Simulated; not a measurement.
## YCuSi₂Ni: an electron-density study

Space group I-4m2; the calculation finds a residual pressure of about −6 GPa at this fixed cell; computed without spin polarisation. The cell comes from a database of computed structures, not from a measurement.

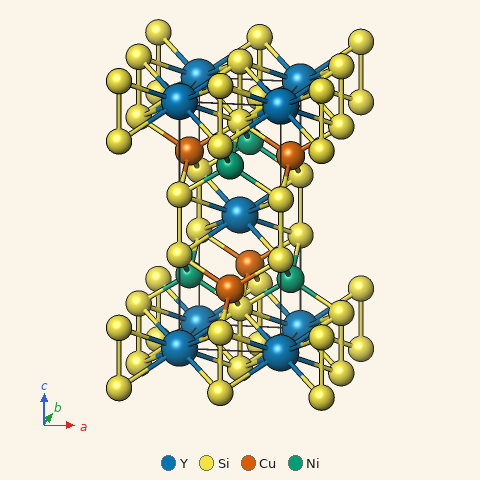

The conventional cell.

Input

```
crystal:
  lattice:
    - [0.0, -3.981284, 0.0]
    - [3.981284, 0.0, 0.0]
    - [-1.990642, 1.990642, 4.904624]
  atoms:
    - { symbol: "Y", position: [0.0, 0.0, 0.0] }
    - { symbol: Si, position: [0.622078, 0.622078, 0.244156] }
    - { symbol: Si, position: [0.377922, 0.377922, 0.755844] }
    - { symbol: Cu, position: [0.25, 0.75, 0.5] }
    - { symbol: Ni, position: [0.75, 0.25, 0.5] }
basis:
  ecutwfc: 500
  fft_grid_basis: typed
kpoints:
  mp_grid: { grid: [10, 10, 10] }
hamiltonian:
  xc: pbesol
  pseudopotentials: { kind: paw }
scf:
  occupations: { method: gaussian, width: 0.05 }
output:
  forces: true
  stress: true
  eigenvalues: true
  bader: true
  write_density: true
  volumetric_format: npy
  elf: true
```

Command:

```sh
dft run input.yaml --threads 2 --pin off --max-ram 4096MiB --backend cpu --events-out ev --progress --plain --runs-dir out
```

The picture shows the conventional cell (a = 3.98 Å, b = 3.98 Å, c = 9.81 Å, α = 90.00°, β = 90.00°, γ = 90.00°).

Computed with DFT PBEsol, scalar-relativistic, plane waves, PAW.

Core electrons are frozen (PAW), so the maps are meaningful between the atoms, not at the nuclei.

### 1. Bonding charge

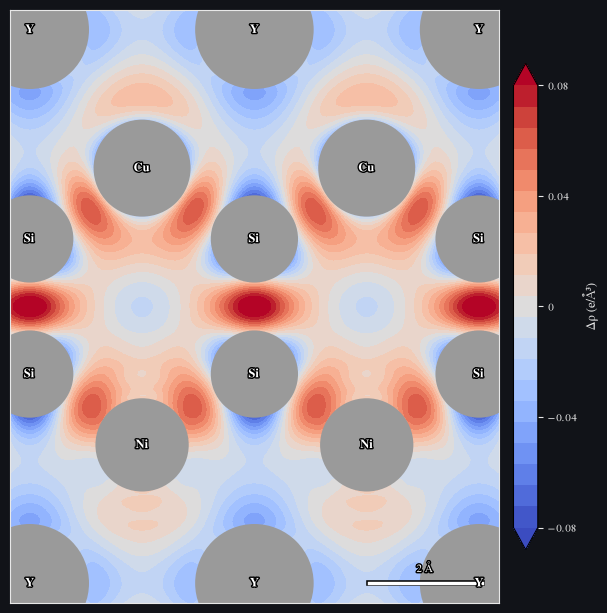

Bonding charge density, ρ(crystal) − Σ ρ(neutral atoms): a map on the (100) plane of the conventional cell, with grey discs over the atomic cores. Cores are masked to 1.0 Å (Y), 0.8 Å (Si), 0.9 Å (Cu) and 0.8 Å (Ni).

**Read the map: where is density gained and where lost?**

Cu–Si (2.35 Å): Δρ is +0.06 e/Å³ at the midpoint.
- Ni–Si (2.35 Å): Δρ is +0.06 e/Å³ at the midpoint.
- Si–Si (2.40 Å): Δρ is +0.09 e/Å³ at the midpoint, where it peaks: a build-up of bond charge.
- Cu–Ni (2.82 Å): Δρ is +0.02 e/Å³ at the midpoint (this contact isn't in the plane drawn).
- Over the whole cell, outside the masked cores, the largest gain, 0.09 e/Å³, lies 1.2 Å from a silicon nucleus, and the largest loss lies at the edge of the masked core of Si.
- The rearranged charge, half the integral of |Δρ|, is about 0.17 e an atom.
- Bader charges: Y +1.60, Si −0.34, Cu −0.39 and Ni −0.54 e. Among metals such charges hang on how the charge between the atoms is shared out.

### 2. States by energy

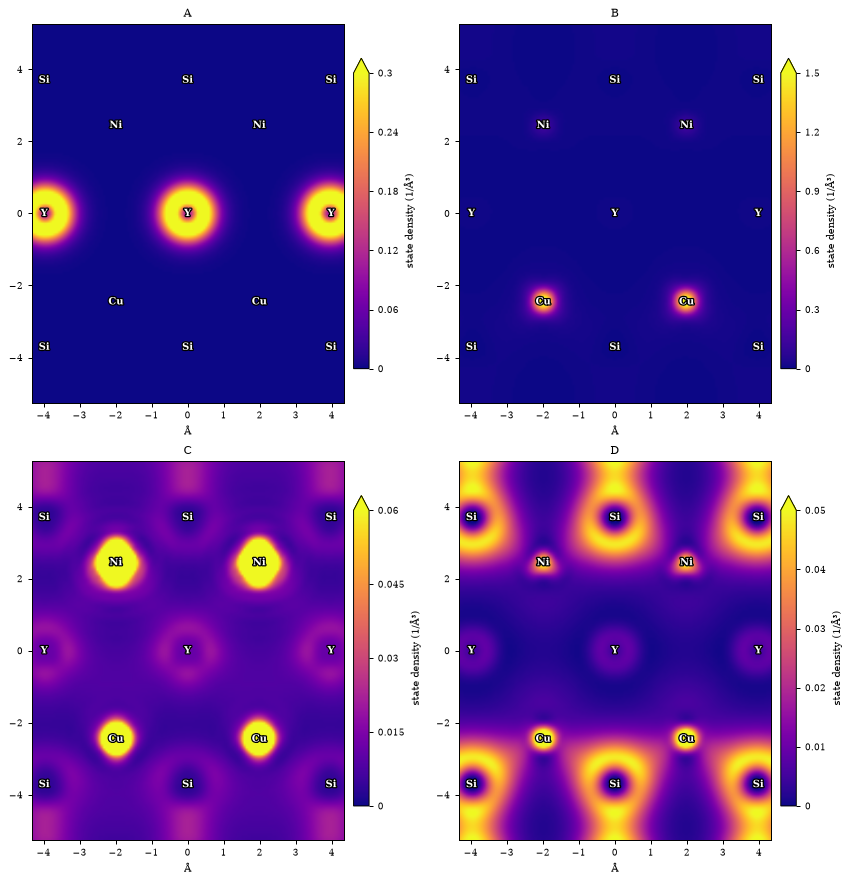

YCuSi₂Ni: densities of the states in four energy windows, on the (100) plane of the conventional cell.

**Match the panels to the energy ranges (zero at the Fermi level): −22.26 to −22.03 eV, −11.0 to −6.6 eV, −5.8 to −3.9 eV and −0.25 to +0.25 eV.**

Panel A: −22.26 to −22.03 eV, a separate group of bands (semicore or deep states), mainly Y 4p (over 95 %).
Panel B: −5.8 to −3.9 eV, the lower third of the occupied valence band, mainly Cu 3d (50 %) and Si 3p (30 %).
Panel C: −0.25 to +0.25 eV, the states at the Fermi level, mainly Si 3p (30 %), Y 4d (30 %) and Ni 3d (25 %).
Panel D: −11.0 to −6.6 eV, a separate group of bands, mainly Si 3s (55 %), Si 3p (10 %) and Y 4d (10 %).
The characters are Löwdin shares on a minimal set of atomic orbitals. At the bottom of an sp band the diffuse p orbitals of such a set take a share of s-like charge between the atoms, so the p share there is overstated.

### 3. Moving an atom

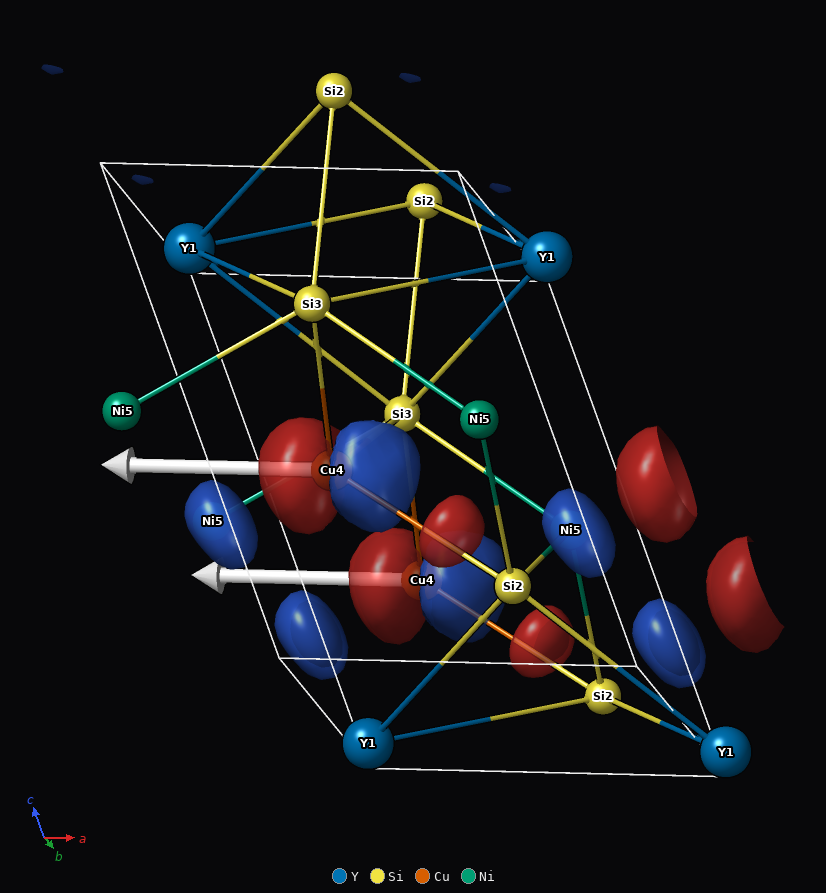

Cu4 was moved by 0.15 Å along [−1 0 0] in the axes of the cell drawn (arrow, not to scale). Change of the density less the rigid motion of the neutral atom's own density: blue surfaces at +0.02 and red ones at −0.02 e/Å³, in the cell of the calculation (origin moved) seen at an oblique angle.

**How do the electrons respond beyond following the atom?**

About 0.14 e is rearranged in the cell. Outside the cores the largest gain, 0.04 e/Å³, lies 0.9 Å from a silicon nucleus and 1.3 Å from a copper one, and the largest loss, 0.03 e/Å³, lies 0.9 Å from a silicon nucleus and 1.6 Å from a copper one.

**What restoring force does the calculation give for this move?**

The force on it changes by 1.06 eV/Å along the move, against it: a stiffness of about 7 eV/Å² for this sublattice shift.

### 4. Another level of theory

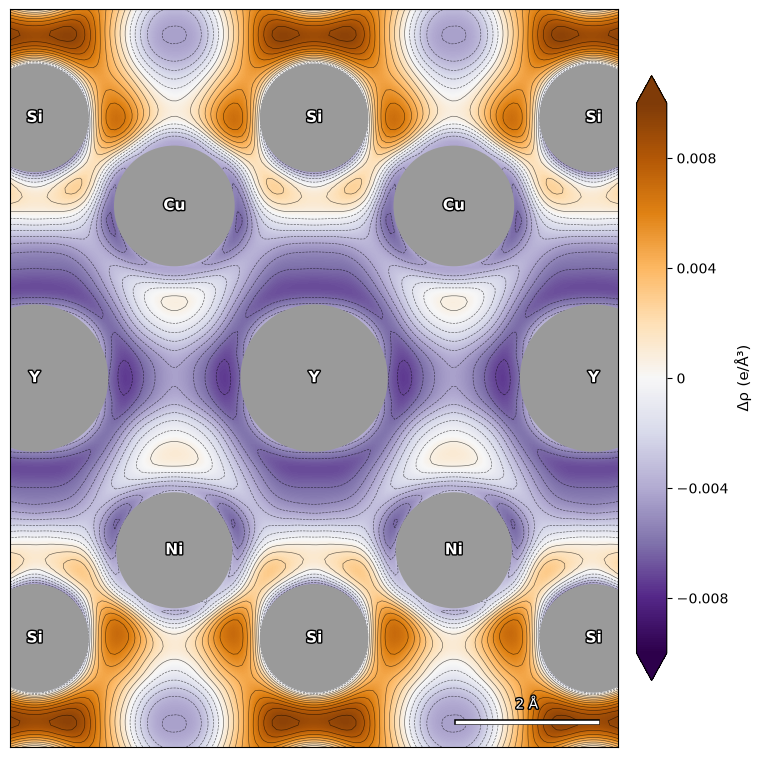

YCuSi₂Ni: difference of two self-consistent densities at the same geometry, ρ(r2SCAN) − ρ(PBEsol), on the (010) plane of the conventional cell. Grey discs cover the cores, where the PAW densities can't be compared. Cores are masked to 1.0 Å (Y), 0.8 Å (Si), 0.9 Å (Cu) and 0.8 Å (Ni).

Both runs: unnamed code, scalar-relativistic, plane waves and PAW, same cutoff, k-points and PAW files (made with PBE).

**How does the change of level move the electrons?**

Against PBEsol, and outside the masked cores, the largest gain, 0.009 e/Å³, lies 1.3 Å from a silicon nucleus, and the largest loss lies at the edge of the masked core of Cu.
- Bader charges are Y +1.60, Si −0.34, Cu −0.39 and Ni −0.54 e with PBEsol and Y +1.73, Si −0.44, Cu −0.34 and Ni −0.51 e with r2SCAN. Among metals such charges hang on how the charge between the atoms is shared out.
- At this volume the pressure is −6 GPa with PBEsol and −3 GPa with r2SCAN.

### 5. Taking out a sublattice

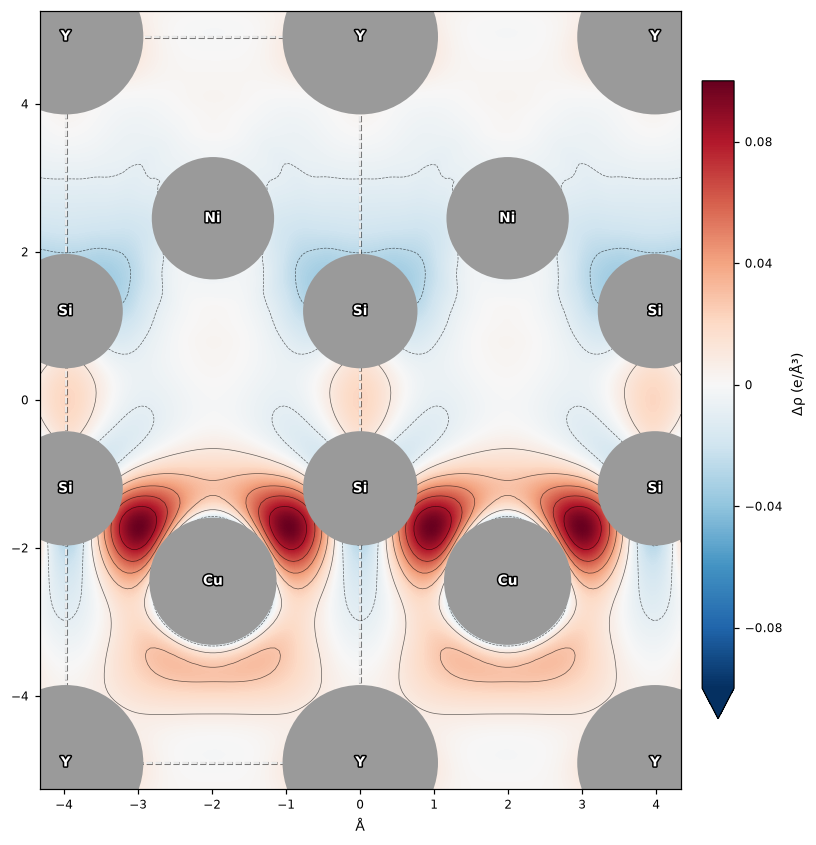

Density of the crystal less the densities of its Cu sublattice and of the rest (Y, Si and Ni), each computed alone with the atoms in place (the rest with spin, the Cu sublattice with): a map on the (010) plane of the conventional cell, with grey discs over the atomic cores. Cores are masked to 1.0 Å (Y), 0.8 Å (Si), 0.9 Å (Cu) and 0.8 Å (Ni).

**How does charge move when the Cu sublattice is put in?**

Over the whole cell, outside the masked cores, the largest gain, 0.1 e/Å³, lies 1.1 Å from a silicon nucleus and 1.3 Å from a copper one, and the largest loss lies at the edge of the masked core of Si.
- About 0.6 e is rearranged for each Cu atom.
- By Bader's partition Cu carries −0.39 e, so it takes electrons from the rest. Among metals such charges hang on how the charge between the atoms is shared out.

**How much energy binds the Cu sublattice to the rest, with both frozen?**

E(crystal) − E(Cu sublattice) − E(rest) is −5.4 eV for each Cu atom (negative: bound). The references are the frozen sublattices, not the elements, so this isn't a formation energy.

Cost: 6 timed runs behind this needed 27 s to 2.3 min of wall time each (median 92 s), on 2 threads of Arm Neoverse N1. The hosts were shared, so the times are rough. The program was a development build.
